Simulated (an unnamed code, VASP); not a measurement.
# Cross-check of BiBrO between VASP and the unnamed code, part 2 of 2

One calculation is typed for both programs; each brings its own data sets and cutoff. How far apart do they land?

VASP 6.6.1 and the unnamed code.

So far: Set-up; VASP: band structure, PBE0.

The database entry behind the starting cell differs from later determinations by our own check (0.1 to 0.3 % short, probably kX units), so it need not match the best structure at ambient conditions.

### Step 3. The unnamed code: band structure, PBE0

Level of this step: the unnamed code beside VASP: Kohn-Sham DFT, plane waves, PBE0 (unnamed code).

The unnamed code runs on its default PAW (the set named soft_2) files.

The same cell, functional, mesh and smearing now go to the unnamed code, which takes its cutoff from its data sets.

Contents of input.yaml:

```yaml
crystal:
  lattice:
    - [3.916, 0.0, 0.0]
    - [0.0, 3.916, 0.0]
    - [0.0, 0.0, 8.077]
  atoms:
    - { symbol: Bi, position: [0.0, 0.5, 0.154] }
    - { symbol: Bi, position: [0.5, 0.0, 0.846] }
    - { symbol: Br, position: [0.0, 0.5, 0.653] }
    - { symbol: Br, position: [0.5, 0.0, 0.347] }
    - { symbol: O, position: [0.0, 0.0, 0.0] }
    - { symbol: O, position: [0.5, 0.5, 0.0] }
hamiltonian:
  xc: pbe0
  pseudopotentials: { kind: paw }
kpoints:
  mp_grid: { grid: [4, 4, 2] }
  band_path:
    path:
      - [0.0, 0.0, 0.0]
      - [0.0, 0.4, 0.0]
      - [0.3, 0.5, 0.0]
      - [0.3, 0.3, 0.0]
      - [0.0, 0.0, 0.1]
      - [0.0, 0.0, 0.5]
      - [0.0, 0.4, 0.5]
      - [0.3, 0.5, 0.5]
      - [0.3, 0.3, 0.5]
      - [0.0, 0.5, 0.1]
      - [0.5, 0.5, 0.0]
      - [0.5, 0.5, 0.5]
    npoints: 1
scf:
  occupations: { method: gaussian, width: 0.02 }
  n_extra_bands: 9
output:
  forces: true
  stress: true
  eigenvalues: true
```

Command:

```console
> dft run input.yaml --threads 4 --pin off --max-ram 9216MiB --backend cpu --events-out ev --progress --plain --runs-dir out
```

Numbers of over 12 decimals in the logs are rounded to 6 here.

What it wrote:

```text
Warning: output.stress: scf.convergence.dr2_threshold = 1e-7 eV (the SCF's general default) is looser than the 6e-10 eV advised for a printed stress (1e-10 eV for each atom of the cell: 6). What an SCF threshold leaves in a stress goes as its square root, and in the free energy as the threshold itself, and one threshold admits the most on a small cell: [figures from the program's tests cut] Set scf.convergence.dr2_threshold to 6e-10 eV or tighter. The threshold is an SCF's pass mark: one that does not reach it within its budget of iterations ends unconverged, or closes short of it on a stop that the run arms, and scf.convergence.dr2_threshold's page says what that costs each kind of run
Warning: output.stress: scf.exx.energy_threshold = 1e-6 eV is looser than the 6e-8 eV advised for a stress under a hybrid functional (1e-8 eV for each atom of the cell: 6). Every SCF of the exchange loop can meet its threshold on dr2 while the loop round them stops early: no threshold on dr2 bounds what that leaves in the stress. Set scf.exx.energy_threshold to 6e-8 eV or tighter. The threshold is the loop's pass mark: a loop that does not reach it within its budget of cycles ends unconverged, and scf.exx.energy_threshold's page has the law
scf.n_extra_bands = 9 over 28 filled bands (N_el = 56.0): the run solves 37 bands
Engine: dft, aarch64-unknown-linux-gnu
Pseudopotentials: kind: paw
Pseudopotential: Bi, paw, valence charge 15, recommended cutoff 420 eV (normal), Bi.paw
Pseudopotential: Br, paw, valence charge 7, recommended cutoff 420 eV (normal), Br.paw
Pseudopotential: O, paw, valence charge 6, recommended cutoff 420 eV (normal), O.paw
Functional definition: PBE0
  parameter a = 0.25
  parameter kappa = 0.804
  parameter beta = 0.066725
  exchange = (1 - a)*pbe_x(kappa = kappa, mu = beta*pi^2/3) + a*exact_x
  correlation = pbe_c(beta = beta)
Crystal: 6 atoms, lattice volume = 123.861 Å³
Basis set: ecut = 420 eV, 2419 PW (Γ), exchange–correlation on 54×54×108 points (8 copies of the dense FFT grid, shifted against one another)
Bands: 37, of which v1, the nominal top of the filled ones, is band 28 counted from 1 (27 counted from 0)
Symmetry: 16 space group operations
Space group: P4/nmm (ITA 129), of the structure as read, at distance tolerance 5.0e-5 Å
k-points: 12 of 32
Non-local potential: Bi, projectors of the file, l = 0: 2, l = 1: 2, l = 2: 2, l = 3: 2
Non-local potential: Br, projectors of the file, l = 0: 2, l = 1: 2, l = 2: 2
Non-local potential: O, projectors of the file, l = 0: 2, l = 1: 2, l = 2: 1
PAW form: soft (Blöchl's): semilocal exchange-correlation on the pseudo side does not see the compensation charge
PAW frozen core: Bi, regenerated for the run's functional, and the local potential with it (the file was generated under x = pbe(κ = 0.804, μ = 0.219515), c = pbe(β = 0.066725))
PAW frozen core: Br, regenerated for the run's functional, and the local potential with it (the file was generated under x = pbe(κ = 0.804, μ = 0.219515), c = pbe(β = 0.066725))
PAW frozen core: O, regenerated for the run's functional, and the local potential with it (the file was generated under x = pbe(κ = 0.804, μ = 0.219515), c = pbe(β = 0.066725))
PAW one-centre angular grid: Bi, 590 points (default); XC on 64 Gauss nodes
PAW one-centre angular grid: Br, 110 points (default); XC on 64 Gauss nodes
PAW one-centre angular grid: O, 110 points (default); XC on 64 Gauss nodes
Initial density: superposition of atomic densities (neutral atoms: chi_scale 0, normalization atom), corrected by the library's trained network
Initial wavefunctions: pseudopotential atomic-orbital guess
Functional: x = pbe(κ = 0.804, μ = 0.219515), c = pbe(β = 0.066725), warm-up for x = 0.75 pbe(κ = 0.804, μ = 0.219515) + 0.25 exact, c = pbe(β = 0.066725)
SCF iter   1: F=—  HF=-31495.987814 eV  |F-HF|=—  |Δ(HF+E_count)|=         —  Δρ=1.98e-3  dr2=8.89e-3  ethr=1.77e-3  ⟨swp⟩=14.4  Hψ=2115  notcnv=0
preconditioner: auto → none  [insulator: Δε(μ)=2.255 eV  Ē_g=17.936 eV  σ=0.020 eV  W_gap=1.00  n_scr=30 (ndim 8)  ℏωp=25.0 eV  f_vac=0.002  D(μ)=0.00/eV (n_scr^D=0)]
SCF iter   2: F=—  HF=-31495.990004 eV  |F-HF|=—  |Δ(HF+E_count)|=   2.19e-3  Δρ=8.62e-4  dr2=1.08e-3  ethr=1.59e-5  ⟨swp⟩=6.2  Hψ=1408  notcnv=0  defer=10
SCF iter   3: F=-31495.990201 eV  HF=-31495.990271 eV  |F-HF|=7.03e-5  |Δ(HF+E_count)|=   2.68e-4  Δρ=2.09e-4  dr2=1.18e-4  ethr=1.93e-6  ⟨swp⟩=3.4  Hψ=987  notcnv=0  defer=4
SCF 1 stopped early in 3 iterations: F = -31495.990201 eV  dr2 = 1.18e-4
  greatest PAW one-centre occupation: 0.991 electrons in one spin orbital (limit 2), on the Bi atom at site 1 (counted from 0), in its partial waves of l = 2
Initial density: handed on by an earlier stage of this run
Initial wavefunctions: those handed on with the density
Functional: x = 0.75 pbe(κ = 0.804, μ = 0.219515) + 0.25 exact, c = pbe(β = 0.066725)
Frozen-core exchange: fock
SCF iter   1: F=—  HF=-31500.263846 eV  |F-HF|=—  |Δ(HF+E_count)|=         —  Δρ=7.06e-3  dr2=7.24e-2  ethr=2.11e-6  ⟨swp⟩=8.4  Hψ=2237  notcnv=0
preconditioner: auto → none  [insulator: Δε(μ)=3.908 eV  Ē_g=20.787 eV  σ=0.020 eV  W_gap=1.00  n_scr=30 (ndim 8)  ℏωp=25.0 eV  f_vac=0.003  D(μ)=0.00/eV (n_scr^D=0)]
SCF iter   2: F=—  HF=-31500.244020 eV  |F-HF|=—  |Δ(HF+E_count)|=   1.98e-2  Δρ=4.87e-3  dr2=2.14e-2  ethr=2.11e-6  ⟨swp⟩=4.5  Hψ=1605  notcnv=0
SCF iter   3: F=—  HF=-31500.241031 eV  |F-HF|=—  |Δ(HF+E_count)|=   2.99e-3  Δρ=1.94e-3  dr2=1.31e-2  ethr=2.11e-6  ⟨swp⟩=4.2  Hψ=1467  notcnv=0
SCF iter   4: F=—  HF=-31500.266595 eV  |F-HF|=—  |Δ(HF+E_count)|=   2.56e-2  Δρ=1.46e-3  dr2=3.98e-3  ethr=2.11e-6  ⟨swp⟩=4.2  Hψ=1622  notcnv=0
iter 5 solved again at ethr=6.46e-8 eV; its pass at ethr=2.11e-6 eV (dr2=3.62e-5 eV) is discarded
SCF iter   5: F=—  HF=-31500.265493 eV  |F-HF|=—  |Δ(HF+E_count)|=   1.10e-3  Δρ=2.02e-4  dr2=1.63e-4  ethr=6.46e-8  ⟨swp⟩=3.0  Hψ=2077  notcnv=0
SCF iter   6: F=—  HF=-31500.266269 eV  |F-HF|=—  |Δ(HF+E_count)|=   7.76e-4  Δρ=3.91e-4  dr2=3.08e-4  ethr=6.46e-8  ⟨swp⟩=4.2  Hψ=1380  notcnv=0
SCF iter   7: F=-31500.266206 eV  HF=-31500.266207 eV  |F-HF|=1.40e-6  |Δ(HF+E_count)|=   6.13e-5  Δρ=4.60e-5  dr2=5.28e-6  ethr=6.46e-8  ⟨swp⟩=3.4  Hψ=1097  notcnv=0
SCF 2 stopped early in 7 iterations: F = -31500.266206 eV  dr2 = 5.28e-6
  Residual-converged pass: ⟨swp⟩=4.9  Hψ=1436  notcnv=0  max |occ|·‖R‖ = 6.3e-6 eV (tolerance 6.7e-6 eV)  dr2=5.31e-6  dr2_onsite=4.37e-7  max |Δocc| = 0.0e0
hybrid outer 1: dexx = +3.161e-2 eV, tail = 8.80e-5 eV
Frozen-core exchange: fock
SCF iter   1: F=—  HF=-31500.266146 eV  |F-HF|=—  |Δ(HF+E_count)|=         —  Δρ=7.75e-5  dr2=1.35e-5  ethr=7.86e-7  ⟨swp⟩=4.4  Hψ=990  notcnv=0
preconditioner: auto → none  [insulator: Δε(μ)=3.875 eV  Ē_g=20.821 eV  σ=0.020 eV  W_gap=1.00  n_scr=30 (ndim 8)  ℏωp=25.0 eV  f_vac=0.003  D(μ)=0.00/eV (n_scr^D=0)]
SCF iter   2: F=—  HF=-31500.266146 eV  |F-HF|=—  |Δ(HF+E_count)|=   8.02e-8  Δρ=2.36e-5  dr2=5.66e-7  ethr=2.03e-8  ⟨swp⟩=3.9  Hψ=1069  notcnv=0
SCF iter   3: F=—  HF=-31500.266147 eV  |F-HF|=—  |Δ(HF+E_count)|=   1.32e-6  Δρ=1.37e-5  dr2=3.84e-7  ethr=5.81e-10  ⟨swp⟩=4.5  Hψ=1297  notcnv=0
SCF iter   4: F=—  HF=-31500.266147 eV  |F-HF|=—  |Δ(HF+E_count)|=   7.16e-8  Δρ=2.44e-6  dr2=1.41e-8  ethr=5.81e-10  ⟨swp⟩=2.4  Hψ=794  notcnv=0
SCF iter   5: F=—  HF=-31500.266147 eV  |F-HF|=—  |Δ(HF+E_count)|=   3.54e-8  Δρ=2.48e-6  dr2=1.38e-8  ethr=1.16e-11  ⟨swp⟩=4.8  Hψ=1479  notcnv=0
SCF iter   6: F=-31500.266147 eV  HF=-31500.266147 eV  |F-HF|=3.64e-11  |Δ(HF+E_count)|=   3.06e-9  Δρ=3.34e-7  dr2=1.89e-10  ethr=1.16e-11  ⟨swp⟩=3.0  Hψ=903  notcnv=0
SCF 3 converged in 6 iterations: F = -31500.266147 eV  dr2 = 1.89e-10
  Residual-converged pass: ⟨swp⟩=4.0  Hψ=1151  notcnv=0  max |occ|·‖R‖ = 7.4e-7 eV (tolerance 7.7e-7 eV)  dr2=1.98e-10  dr2_onsite=2.11e-11  max |Δocc| = 0.0e0
hybrid outer 2: dexx = +1.671e-6 eV, tail = 3.38e-8 eV, Δε = 3.89e-3 eV (about 8.86e-5 eV left of the loop's levels), ΔF = 7.11e-3 eV/Å (tail 7.71e-4)
NSCF: frozen V_eff on 12 k-points
hybrid SCF converged: 2 outer / 13 inner (+3 warm-up), last move |dexx| = 1.67e-6 eV, tail = 3.38e-8 eV
Stability not checked: this state was not tested for a lower state beside it, because the functional holds exact exchange (a hybrid, or Hartree-Fock), whose exchange loop this test does not read (fock_operator; see scf.lower_state_search)
Free energy (F): -31500.266148 eV
Frozen-core exchange: fock
Harris-Foulkes:  -31500.266148 eV  (|F-HF|=3.64e-11)
Internal energy: -31500.266148 eV  (E = F + TS)
E sigma→0 (E₀):  -31500.266148 eV
Fermi energy:    8.401322 eV
--- Per-component energies (eV) ---
  E_band       = -341.726894
  E_kinetic    = 1218.478377
  E_local      = -5438.986041  (includes V_loc(G=0)·N_el)
  E_nonlocal   = 1366.835021
  E_hartree    = 1993.612438
  E_xc         = -753.786238
  E_vxc        = -530.264948  (∫ρ·V_xc dr)
  E_exx        = -158.145490  (= α·E_x^exact, valence–valence)
  E_paw        = -26211.485737  (= ΣΔE_a)
  E_vpaw       = -628.726923  (= ΣTr[D̂ρ^β])
  E_aug_tail   = 0.004015  (compensation charges beyond the density's cutoff)
  E_ewald      = -3516.430001
  E_core_change = -0.362492  (= ΣΔE_core)
  E_smearing   = -0.000000  (= −TS)
  E_closure    = 0.000000  (closes the sum)
  Σ components = -31500.266148   (vs F -31500.266148, Δ=0.00e0)
--- Forces (eV/Å), atoms counted from 1 ---
  atom   1  Bi    -0.00000000     0.00000000    -0.12816609
  atom   2  Bi     0.00000000     0.00000000     0.12816609
  atom   3  Br    -0.00000000     0.00000000     0.14429955
  atom   4  Br     0.00000000     0.00000000    -0.14429955
  atom   5  O      0.00000000     0.00000000    -0.00000000
  atom   6  O     -0.00000000     0.00000000     0.00000000
  max |Σ_I F_I| component: 5.55e-17 eV/Å
--- Stress (GPa, compression-positive) ---
        0.441031       0.000000      -0.000000
        0.000000       0.441031       0.000000
       -0.000000       0.000000       0.745787
  P = ⅓ Tr σ = 0.5426 GPa (5.426 kbar)
--- Band table (eV; the first three rows and the last of 12) ---
  k-point 0: bands = [... 24 lower, 5.3412, 5.6558, 5.6558, 5.8569, 10.5848, 11.5213, 13.3257, 13.3257, ... 5 higher]
  k-point 1: bands = [... 24 lower, 5.3752, 5.9716, 5.9716, 6.3797, 10.3384, 10.7687, 13.1440, 13.1440, ... 5 higher]
  k-point 2: bands = [... 24 lower, 5.8196, 6.0047, 6.0788, 6.4070, 12.2439, 12.5389, 12.5459, 13.0614, ... 5 higher]
  k-point 11: bands = [... 24 lower, 5.1194, 5.1194, 5.2449, 5.2449, 12.3031, 12.3031, 13.8041, 13.8041, ... 5 higher]
```

Elapsed: 1.7 min, on 4 threads of Arm Neoverse N1, shared host; peak memory 1.6 GiB.

In the SCF lines HF is the Harris–Foulkes energy and dr2 the Hartree energy of the density residual, in eV; the loop may stop once dr2 is under the threshold and the program's other checks hold. Hψ counts applications of the Hamiltonian.

### Step 4. Side by side

Known differences besides the PAW data sets themselves: exact exchange at q = 0 is treated differently, which shows on coarse meshes; VASP keeps PBE cores, the unnamed code makes them for the functional; the cutoff is 420 eV in the unnamed code and 520 eV in VASP; VASP takes a coarser grid for exact exchange (PRECFOCK = Fast). Total energies have different zeros and are not compared.

Both answers:

```
                     quantity  unnamed  VASP  difference
gap over the path points (eV)   3.708  3.724      -0.016
```

Forces (eV/Å; atoms numbered as in POSCAR):

```
atom       unnamed x, y, z          VASP x, y, z
 Bi1  0.000, 0.000, -0.128  0.000, 0.000, -0.062
 Bi2   0.000, 0.000, 0.128   0.000, 0.000, 0.062
 Br3   0.000, 0.000, 0.144   0.000, 0.000, 0.145
 Br4  0.000, 0.000, -0.144  0.000, 0.000, -0.145
  O5   0.000, 0.000, 0.000   0.000, 0.000, 0.000
  O6   0.000, 0.000, 0.000   0.000, 0.000, 0.000
```

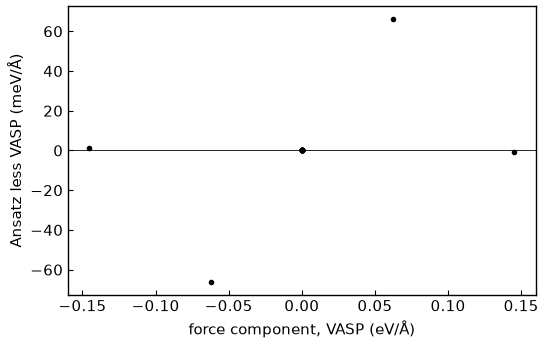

Difference of the force components against their size.

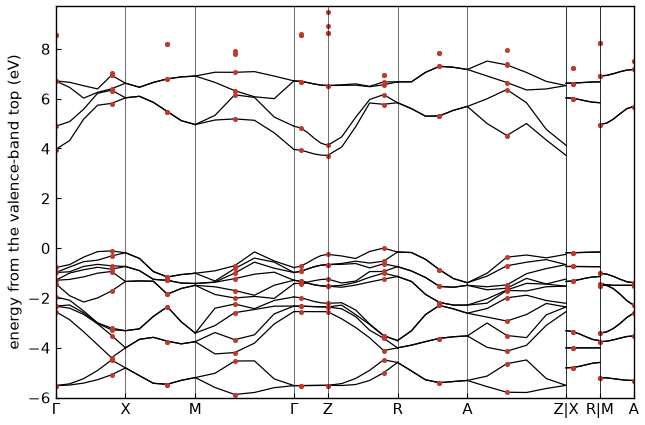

Bands from VASP (lines) and levels from the unnamed code (dots). Dots without a line are higher empty bands that the VASP plot leaves out.

Levels at points of the path, from each program's valence-band top (eV; 4 filled, then empty):

```
k (reciprocal lattice)                                 unnamed                                    VASP
     0.000 0.000 0.000  -1.29 -0.97 -0.97 -0.77 3.95 4.89 6.70  -1.29 -0.98 -0.98 -0.78 3.96 4.89 6.71
     0.000 0.400 0.000  -0.85 -0.70 -0.32 -0.11 5.80 6.33 6.38  -0.85 -0.71 -0.31 -0.11 5.81 6.34 6.40
     0.300 0.500 0.000  -1.30 -1.30 -1.17 -1.17 5.47 5.47 6.79  -1.29 -1.29 -1.16 -1.16 5.48 5.48 6.79
     0.300 0.300 0.000  -1.23 -1.00 -0.82 -0.71 5.17 6.14 6.31  -1.23 -1.00 -0.82 -0.71 5.19 6.16 6.32
     0.000 0.000 0.100  -1.33 -0.93 -0.93 -0.72 3.92 4.82 6.68  -1.33 -0.93 -0.93 -0.73 3.93 4.83 6.70
     0.000 0.000 0.500  -1.25 -0.66 -0.66 -0.25 3.71 4.14 6.51  -1.24 -0.66 -0.66 -0.25 3.72 4.13 6.53
     0.000 0.400 0.500   -0.93 -0.63 -0.53 0.00 5.76 6.15 6.53   -0.94 -0.63 -0.53 0.00 5.78 6.16 6.56
     0.300 0.500 0.500  -1.54 -1.54 -0.87 -0.87 5.30 5.30 7.29  -1.54 -1.54 -0.86 -0.86 5.31 5.31 7.30
     0.300 0.300 0.500  -1.61 -1.48 -0.71 -0.36 4.51 6.36 6.64  -1.61 -1.48 -0.71 -0.36 4.52 6.37 6.65
     0.000 0.500 0.100  -0.73 -0.73 -0.19 -0.19 6.00 6.00 6.61  -0.74 -0.74 -0.18 -0.18 6.01 6.01 6.63
```

The forces differ by 22 meV/Å r.m.s., which is 41.7 % of the r.m.s. force of 0.05 eV/Å (both taken over all components). Among the levels compared (up to four filled and three empty ones at each point), filled levels agree within 18 meV and empty ones within 22 meV.

### Step 5. Looking for the cause

The difference is large enough to ask for its cause, so further runs change the set-up of one program at a time, as the table lists.

```
                               run  r.m.s. force difference (meV/Å)
                          as above                               22
cores kept as stored, as VASP does                               20
```

The further unnamed-code run took 1.8 min on 4 threads of Arm Neoverse N1, shared host.

### Step 6. Outcome

```yaml
r_m_s_force_difference_band_structure_pbe0: 22 meV/Å
```

The r.m.s. force difference is 22 meV/Å (band structure, PBE0), beyond the 12 meV/Å picked in this series as the mark of a large difference. For band structure, PBE0: no further run halves the r.m.s. force difference; only the unnamed code's side was varied. 2 further runs on this material are not shown. Differences of this kind measure data sets and numerical settings, not the functional's error against experiment.

[Lines on the potential files, build, host, timing and source positions are cut from VASP's logs without a mark.]

[Logs are printed without paths, hosts, clocks, repeated set-up lines and the standing remarks that a program may print on its own settings, such as how far it seeks lower states.]

[Hosts, paths, dates, database ids (printed as entryN), source tags and the programs' standing remarks are cut or masked in the printed files.]
